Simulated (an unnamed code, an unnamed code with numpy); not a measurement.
# Cu2O (Cuprite): the band gap under zero-point and thermal motion, part 4 of 5

Wanted: the zero-point renormalisation and temperature dependence of the gap of Cu2O (Cuprite). The cell was relaxed beforehand at this level; its volume lies 2.6 % under that of the starting entry.

unnamed code; DFT PBEsol, scalar-relativistic, plane waves, PAW.

So far. Step 8 (Thermal line, sign -1): The run ends at a pressure of 0.78 GPa. Step 10 (Phonons, k-mesh 9×9×9, q mesh 3×3×3): The highest branch reaches 672 cm⁻¹ on this path, at Γ. No branch goes imaginary on this path.

The database entry behind the starting cell differs from later determinations by our own check (0.1 to 0.3 % short, probably kX units), so it need not match the best structure at ambient conditions.

## (11) Reference at rest, 162 atoms

System of this step: Cu2O (Cuprite). The cell holds 162 atoms: 108 Cu and 54 O. Cell: a = 12.667 Å, b = 12.667 Å, c = 12.667 Å, α = 90.0°, β = 90.0°, γ = 90.0°. It derives from Cu2O, repeated 3×3×3.

input.yaml

```yaml
crystal:
  lattice:
    - [12.6670583583, 0.0, 0.0]
    - [0.0, 12.6670583583, 0.0]
    - [0.0, 0.0, 12.6670583583]
  atoms:
    - { symbol: Cu, position: [0.0833333333, 0.0833333333, 0.0833333333] }
    - { symbol: Cu, position: [0.4166666667, 0.0833333333, 0.0833333333] }
    - { symbol: Cu, position: [0.75, 0.0833333333, 0.0833333333] }
    - { symbol: Cu, position: [0.0833333333, 0.4166666667, 0.0833333333] }
    - { symbol: Cu, position: [0.4166666667, 0.4166666667, 0.0833333333] }
    - { symbol: Cu, position: [0.75, 0.4166666667, 0.0833333333] }
    - { symbol: Cu, position: [0.0833333333, 0.75, 0.0833333333] }
    - { symbol: Cu, position: [0.4166666667, 0.75, 0.0833333333] }
    - { symbol: Cu, position: [0.75, 0.75, 0.0833333333] }
    - { symbol: Cu, position: [0.0833333333, 0.0833333333, 0.4166666667] }
    - { symbol: Cu, position: [0.4166666667, 0.0833333333, 0.4166666667] }
    - { symbol: Cu, position: [0.75, 0.0833333333, 0.4166666667] }
    - { symbol: Cu, position: [0.0833333333, 0.4166666667, 0.4166666667] }
    - { symbol: Cu, position: [0.4166666667, 0.4166666667, 0.4166666667] }
    - { symbol: Cu, position: [0.75, 0.4166666667, 0.4166666667] }
    - { symbol: Cu, position: [0.0833333333, 0.75, 0.4166666667] }
    - { symbol: Cu, position: [0.4166666667, 0.75, 0.4166666667] }
    - { symbol: Cu, position: [0.75, 0.75, 0.4166666667] }
    - { symbol: Cu, position: [0.0833333333, 0.0833333333, 0.75] }
    - { symbol: Cu, position: [0.4166666667, 0.0833333333, 0.75] }
    - { symbol: Cu, position: [0.75, 0.0833333333, 0.75] }
    - { symbol: Cu, position: [0.0833333333, 0.4166666667, 0.75] }
    - { symbol: Cu, position: [0.4166666667, 0.4166666667, 0.75] }
    - { symbol: Cu, position: [0.75, 0.4166666667, 0.75] }
    - { symbol: Cu, position: [0.0833333333, 0.75, 0.75] }
    - { symbol: Cu, position: [0.4166666667, 0.75, 0.75] }
    - { symbol: Cu, position: [0.75, 0.75, 0.75] }
    - { symbol: Cu, position: [0.0833333333, 0.25, 0.25] }
    - { symbol: Cu, position: [0.4166666667, 0.25, 0.25] }
    - { symbol: Cu, position: [0.75, 0.25, 0.25] }
[... 126 atom lines left out ...]
    - { symbol: O, position: [0.1666666667, 0.5, 0.8333333333] }
    - { symbol: O, position: [0.5, 0.5, 0.8333333333] }
    - { symbol: O, position: [0.8333333333, 0.5, 0.8333333333] }
    - { symbol: O, position: [0.1666666667, 0.8333333333, 0.8333333333] }
    - { symbol: O, position: [0.5, 0.8333333333, 0.8333333333] }
    - { symbol: O, position: [0.8333333333, 0.8333333333, 0.8333333333] }
kpoints:
  mp_grid: { grid: [2, 2, 2] }
hamiltonian:
  xc: pbesol
scf:
  occupations: { method: gaussian, width: 0.01 }
  n_extra_bands: 40
output:
  stress: true
  eigenvalues: true
  eigenstates: { kpoints: [[0.0, 0.0, 0.0], [0.0, 0.0, 0.0]] }
```

On the command line:

```
$ dft run input.yaml --threads 16 --pin off --max-ram 61440MiB --backend cuda --events-out ev --progress --plain --runs-dir out
```

Numbers of over 12 decimals in the logs are rounded to 6 here.

Output:

```text
[...]
Crystal: 162 atoms, lattice volume = 2032.485 Å³
Basis set: ecut = 420 eV, 39607 PW (Γ)
Bands: 1228, of which v1, the nominal top of the filled ones, is band 1188 counted from 1 (1187 counted from 0)
Symmetry: 1296 space group operations
[...]
k-points: 4 of 8
[...]
SCF iter   1: F=—  HF=-741797.772116 eV  |F-HF|=—  |Δ(HF+E_count)|=         —  Δρ=2.01e-2  dr2=5.38e0  ethr=1.77e-3  ⟨swp⟩=6.2  Hψ=19008  notcnv=0  defer=29
[...]
SCF iter   9: F=-741796.488621 eV  HF=-741796.488621 eV  |F-HF|=1.63e-9  |Δ(HF+E_count)|=   1.42e-7  Δρ=6.58e-7  dr2=6.89e-9  ethr=4.21e-12  ⟨swp⟩=7.5  Hψ=16908  notcnv=0
SCF 1 converged in 9 iterations: F = -741796.488621 eV  dr2 = 6.89e-9
[...]
SCF converged after 9 iterations
Free energy (F): -741796.488621 eV
[...]
Internal energy: -741796.488621 eV  (E = F + TS)
E sigma→0 (E₀):  -741796.488621 eV
Fermi energy:    11.579503 eV
[...]
```

It took 7 s on 1 × NVIDIA GB200 with 16 threads of Arm Neoverse V2, shared host; peak memory 2.1 GiB.

This step gave:

| Quantity | Value |
| --- | --- |
| free energy | -741796.4886 eV |
| pressure | 0.02689 GPa |
| energy per atom | -4578.9907 eV |

The run ends at a pressure of 0.03 GPa.

## (12) The gap's renormalisation, supercell 3×3×3

This step: DFT PBEsol, scalar-relativistic, plane waves, PAW (unnamed code with numpy post-processing).

This step gave:

* gap at rest: 0.5607 eV
* atoms: 162
* zero point renormalisation: -29.6 meV
* Fröhlich term left out: -13.9 meV at 0 K: isotropic Froehlich term of the waves longer than the supercell, not in the shifts above

Fixed cell; edges from the mean electrostatic potential; means over the degenerate sets; no Froehlich term for waves longer than the supercell. Renormalisation, by row:

```tsv
T (K)	pairs of lines	gap shift (meV)	standard error (meV)	valence edge (meV)	conduction edge (meV)	potential energy (meV/atom)	harmonic value (meV/atom)	pressure change (GPa)
0	2	-29.6	1.3	-23.1	-52.6	25.06	25.17	0.49
300	2	-88.9	4.8	-108	-196.9	49	47.21	-0.17
600	2	-171.7	8.7	-182.7	-354.4	92.51	81.79	-0.2
```

## (13) Another volume, V/V0 0.985

A slightly different volume, for the modes' and the gap's change with it.

This step: DFT PBEsol, scalar-relativistic, plane waves, PAW (unnamed code).

System of this step: Cu2O (Cuprite). It takes space group Pn-3m (No. 224, cubic). The conventional cell has a = 4.201 Å, b = 4.201 Å, c = 4.201 Å, α = 90.00°, β = 90.00°, γ = 90.00°. Nearest to Cu lie 2 O at 1.82 Å. Nearest to O lie 4 Cu at 1.82 Å. Farther neighbours and most contacts between anions are not listed.

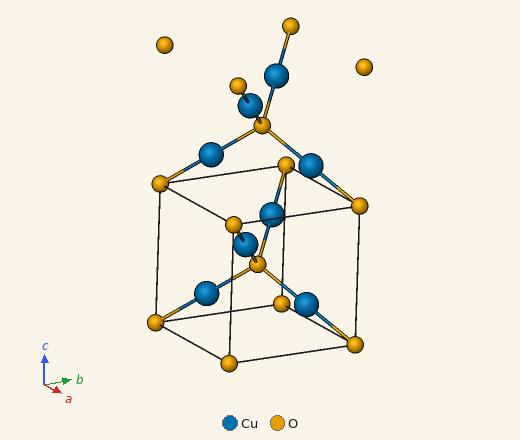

The cell of this step (copper blue, oxygen orange). Bonds to atoms that aren't drawn are left out. 1×1×2 cells are drawn. Some periodic images of atoms are drawn too.

input.yaml

```yaml
crystal:
  lattice:
    - [4.2011345748, 0.0, 0.0]
    - [0.0, 4.2011345748, 0.0]
    - [0.0, 0.0, 4.2011345748]
  atoms:
    - { symbol: Cu, position: [0.25, 0.25, 0.25] }
    - { symbol: Cu, position: [0.25, 0.75, 0.75] }
    - { symbol: Cu, position: [0.75, 0.75, 0.25] }
    - { symbol: Cu, position: [0.75, 0.25, 0.75] }
    - { symbol: O, position: [0.0, 0.0, 0.0] }
    - { symbol: O, position: [0.5, 0.5, 0.5] }
kpoints:
  mp_grid: { grid: [9, 9, 9] }
hamiltonian:
  xc: pbesol
scf:
  occupations: { method: fixed }
output:
  forces: true
  stress: true
  eigenvalues: true
```

Output:

```text
[...]
GPU FFT provider: cuFFT
GPU libraries: cuBLAS 13.8.1, cuFFT 12.4.0, cuSOLVER 12.3.2
[...]
Crystal: 6 atoms, lattice volume = 74.148 Å³
Basis set: ecut = 420 eV, 1419 PW (Γ), exchange–correlation on 60×60×60 points (8 copies of the dense FFT grid, shifted against one another)
Bands: 53, of which v1, the nominal top of the filled ones, is band 44 counted from 1 (43 counted from 0)
Symmetry: 48 space group operations
[...]
k-points: 35 of 729
[...]
GPU buffer pool allocated for 27000 grid points (all kernels)
[...]
SCF iter   1: F=—  HF=-27473.987350 eV  |F-HF|=—  |Δ(HF+E_count)|=         —  Δρ=2.03e-2  dr2=2.01e-1  ethr=1.77e-3  ⟨swp⟩=4.9  Hψ=6042  notcnv=0  defer=231
[...]
SCF iter   3: F=—  HF=-27473.940175 eV  |F-HF|=—  |Δ(HF+E_count)|=   1.36e-2  Δρ=4.15e-3  dr2=8.60e-3  ethr=4.20e-5  ⟨swp⟩=2.7  Hψ=3151  notcnv=0  defer=203
automatic band count: iteration 3 solves 52 bands in place of 53: the levels show a gap, and the empty bands left out lie too high to hold charge; the band table lists the bands solved (type scf.n_extra_bands for more)
SCF iter   4: F=—  HF=-27473.939069 eV  |F-HF|=—  |Δ(HF+E_count)|=   1.11e-3  Δρ=1.45e-3  dr2=1.35e-3  ethr=9.77e-6  ⟨swp⟩=2.3  Hψ=2287  notcnv=0  defer=205
[...]
SCF iter   8: F=-27473.938874 eV  HF=-27473.938874 eV  |F-HF|=3.64e-9  |Δ(HF+E_count)|=   4.97e-9  Δρ=4.61e-6  dr2=1.37e-8  ethr=1.14e-10  ⟨swp⟩=7.9  Hψ=8360  notcnv=0
SCF 1 converged in 8 iterations: F = -27473.938874 eV  dr2 = 1.37e-8
[...]
SCF converged after 8 iterations
Free energy (F): -27473.938874 eV
[...]
Internal energy: -27473.938874 eV  (E = F + TS)
E sigma→0 (E₀):  -27473.938874 eV
Fermi energy:    11.570789 eV
[...]
--- Stress (GPa, compression-positive) ---
        2.043407       0.000000       0.000000
        0.000000       2.043407       0.000000
        0.000000       0.000000       2.043407
  P = ⅓ Tr σ = 2.0434 GPa (20.434 kbar)
--- Band table (eV; the first three rows and the last of 35) ---
  k-point 0: bands = [... 40 lower, 9.9217, 11.5708, 11.5708, 11.5708, 12.1685, 12.5699, 12.5699, 19.6888, ... 4 higher]
  k-point 1: bands = [... 40 lower, 9.9081, 10.9890, 11.5377, 11.5377, 12.2774, 12.7891, 13.1963, 19.3886, ... 4 higher]
  k-point 2: bands = [... 40 lower, 9.8962, 10.2299, 11.4415, 11.4415, 12.5923, 13.3646, 13.9902, 18.8929, ... 4 higher]
  k-point 34: bands = [... 40 lower, 10.5427, 10.8446, 10.9338, 10.9338, 13.9042, 13.9683, 13.9683, 16.3067, ... 4 higher]
```

Run time: 1.6 s. Hardware: 1 × NVIDIA GB200 with 16 threads; peak memory 1 GiB.

Numbers from this step:

| Item | Value |
| --- | --- |
| free energy | -27473.9389 eV |
| pressure | 2.043 GPa |
| energy per atom | -4578.9898 eV |
| volume per atom | 12.36 Å³ |
| gap on the ground-state mesh | 0.5977 eV |
| direct gap on the ground-state mesh | 0.5977 eV |

At this level the gap is 0.60 eV on the k-mesh of the self-consistent run, which can miss the band edges.

## (14) Band edges at this volume, V/V0 0.985

input.yaml, as its differences from that of step 13:

```diff
@@ -17,6 +17,12 @@
 scf:
-  occupations: { method: fixed }
+  occupations: { method: gaussian, width: 0.01 }
+  n_extra_bands: 12
 output:
-  forces: true
-  stress: true
   eigenvalues: true
+  eigenstates: { kpoints: [[0.0, 0.0, 0.0], [0.0, 0.0, 0.0]] }
+checkpoint:
+  read: start.run
+  write: ck
+  compress: false
+  write_wavefunctions: false
+  write_every: 100000
```

Output:

```text
[...]
GPU FFT provider: cuFFT
GPU libraries: cuBLAS 13.8.1, cuFFT 12.4.0, cuSOLVER 12.3.2
[...]
Crystal: 6 atoms, lattice volume = 74.148 Å³
Basis set: ecut = 420 eV, 1419 PW (Γ)
Bands: 56, of which v1, the nominal top of the filled ones, is band 44 counted from 1 (43 counted from 0)
Symmetry: 48 space group operations
[...]
k-points: 35 of 729
[...]
GPU buffer pool allocated for 27000 grid points (all kernels)
[...]
SCF iter   2: F=-27473.938878 eV  HF=-27473.938878 eV  |F-HF|=3.66e-9  |Δ(HF+E_count)|=   3.17e-8  Δρ=4.50e-6  dr2=6.93e-9  ethr=1.63e-11  ⟨swp⟩=4.6  Hψ=5856  notcnv=0
SCF 1 converged in 2 iterations: F = -27473.938878 eV  dr2 = 6.93e-9
[...]
SCF converged after 2 iterations
Free energy (F): -27473.938878 eV
[...]
Internal energy: -27473.938878 eV  (E = F + TS)
E sigma→0 (E₀):  -27473.938878 eV
Fermi energy:    11.869663 eV
[...]
--- Band table (eV; the first three rows and the last of 35) ---
  k-point 0: bands = [... 40 lower, 9.9216, 11.5707, 11.5707, 11.5707, 12.1684, 12.5699, 12.5699, 19.6888, ... 8 higher]
  k-point 1: bands = [... 40 lower, 9.9080, 10.9890, 11.5376, 11.5376, 12.2774, 12.7891, 13.1963, 19.3886, ... 8 higher]
  k-point 2: bands = [... 40 lower, 9.8961, 10.2298, 11.4414, 11.4414, 12.5923, 13.3646, 13.9902, 18.8929, ... 8 higher]
  k-point 34: bands = [... 40 lower, 10.5426, 10.8446, 10.9338, 10.9338, 13.9042, 13.9683, 13.9683, 16.3067, ... 8 higher]
```

Wall time 2.8 s (1 × NVIDIA GB200 with 16 threads); peak memory 1.1 GiB.

From the run's Fermi level; bands 1 to 44 are filled. Levels at the listed points:

```tsv
k1	k2	k3	band 42 (eV)	band 43 (eV)	band 44 (eV)	band 45 (eV)	band 46 (eV)	band 47 (eV)
0	0	0	-0.2989	-0.2989	-0.2989	0.2987	0.7002	0.7002
0	0	0	-0.2989	-0.2989	-0.2989	0.2987	0.7002	0.7002
```

## (15) Phonons, k-mesh 9×9×9, q mesh 3×3×3 (run 2)

input.yaml, the sections that differ from step 14:

```yaml
scf:
  occupations: { method: fixed }
output:
  eigenvalues: true
phonons:
  method: dfpt
  qmesh: [3, 3, 3]
  temperatures: { t_max: 1000, t_step: 50 }
  qpath:
    path:
      - [[0.0, 0.0, 0.0], [0.0, 0.5, 0.0], [0.5, 0.5, 0.0], [0.0, 0.0, 0.0], [0.5, 0.5, 0.5], [0.0, 0.5, 0.0]]
      - [[0.5, 0.5, 0.0], [0.5, 0.5, 0.5]]
    npoints: 10
# crystal, kpoints, hamiltonian: as in step 14
# checkpoint: removed
```

Output:

```text
[...]
Crystal: 6 atoms, lattice volume = 74.148 Å³
Basis set: ecut = 420 eV, 1419 PW (Γ), exchange–correlation on 60×60×60 points (8 copies of the dense FFT grid, shifted against one another)
Bands: 53, of which v1, the nominal top of the filled ones, is band 44 counted from 1 (43 counted from 0)
Symmetry: 48 space group operations
k-points: 35 of 729
[...]
optical modes at Γ + LO–TO along q̂ = [0.0000, 1.0000, 0.0000]:
      ω (cm⁻¹)  modes    IR ((D/Å)²/amu)
[...]
optical modes at Γ + LO–TO along q̂ = [0.0000, 0.0000, 1.0000]:
      ω (cm⁻¹)  modes    IR ((D/Å)²/amu)
[...]
368.70      1             0.0000
        545.62      3             0.0000
        668.27      2            18.5646
        688.10      1             9.3141
--- Phonons (arbitrary-q DFPT): 4 irreducible q on the 3×3×3 mesh ---
[...]
interpolated dispersion: 63 rows × 18 modes
[...]
[key lines of the parts left out:]
SCF converged after 12 iterations
```

Wall time 15 s (1 × NVIDIA GB200 with 16 threads); peak memory 2.6 GiB.

## (16) Another volume, V/V0 1.015

A slightly different volume, for the modes' and the gap's change with it.

The cell differs from the one that the last finished run ended in (a 4.201 → 4.243 Å, b 4.201 → 4.243 Å, c 4.201 → 4.243 Å).

input.yaml

```yaml
crystal:
  lattice:
    - [4.2433598622, 0.0, 0.0]
    - [0.0, 4.2433598622, 0.0]
    - [0.0, 0.0, 4.2433598622]
  atoms:
    - { symbol: Cu, position: [0.25, 0.25, 0.25] }
    - { symbol: Cu, position: [0.25, 0.75, 0.75] }
    - { symbol: Cu, position: [0.75, 0.75, 0.25] }
    - { symbol: Cu, position: [0.75, 0.25, 0.75] }
    - { symbol: O, position: [0.0, 0.0, 0.0] }
    - { symbol: O, position: [0.5, 0.5, 0.5] }
kpoints:
  mp_grid: { grid: [9, 9, 9] }
hamiltonian:
  xc: pbesol
scf:
  occupations: { method: fixed }
output:
  forces: true
  stress: true
  eigenvalues: true
```

Output:

```text
[...]
GPU FFT provider: cuFFT
GPU libraries: cuBLAS 13.8.1, cuFFT 12.4.0, cuSOLVER 12.3.2
[...]
Crystal: 6 atoms, lattice volume = 76.406 Å³
Basis set: ecut = 420 eV, 1503 PW (Γ), exchange–correlation on 60×60×60 points (8 copies of the dense FFT grid, shifted against one another)
[...]
k-point 0: bands = [... 40 lower, 9.4565, 11.0326, 11.0326, 11.0326, 11.5579, 12.1391, 12.1391, 18.9694, ... 4 higher]
  k-point 1: bands = [... 40 lower, 9.4437, 10.5016, 11.0010, 11.0010, 11.6663, 12.3482, 12.7091, 18.6824, ... 4 higher]
  k-point 2: bands = [... 40 lower, 9.4330, 9.7744, 10.9092, 10.9092, 11.9797, 12.9020, 13.4525, 18.3030, ... 4 higher]
  k-point 34: bands = [... 40 lower, 10.0335, 10.3396, 10.4236, 10.4236, 13.3974, 13.4741, 13.4741, 15.6719, ... 4 higher]
[key lines of the parts left out:]
SCF converged after 8 iterations
Free energy (F): -27473.939153 eV
Fermi energy:    11.032623 eV
P = ⅓ Tr σ = -1.8861 GPa (-18.861 kbar)
```

It took 1.6 s on 1 × NVIDIA GB200 with 16 threads; peak memory 1.1 GiB; 3.5 s of CPU time.

This step gave:

```yaml
free_energy: -27473.9392 eV
pressure: -1.886 GPa
energy_per_atom: -4578.9899 eV
volume_per_atom: 12.73 Å³
gap_on_the_ground_state_mesh: 0.5253 eV
direct_gap_on_the_ground_state_mesh: 0.5253 eV
```

For the gap on the ground-state mesh, step 13 gave 0.598 eV; this run, with V/V0 1.015, gives 0.525 eV.

[end of part 4 of 5]

[Launcher and loader lines and one remark on files are left out of these logs.]

[Logs are printed without paths, hosts, clocks, repeated set-up lines and the standing remarks that a program may print on its own settings, such as how far it seeks lower states.]

[Hosts, paths, dates, database ids (printed as entryN), source tags and the programs' standing remarks are cut or masked in the printed files.]
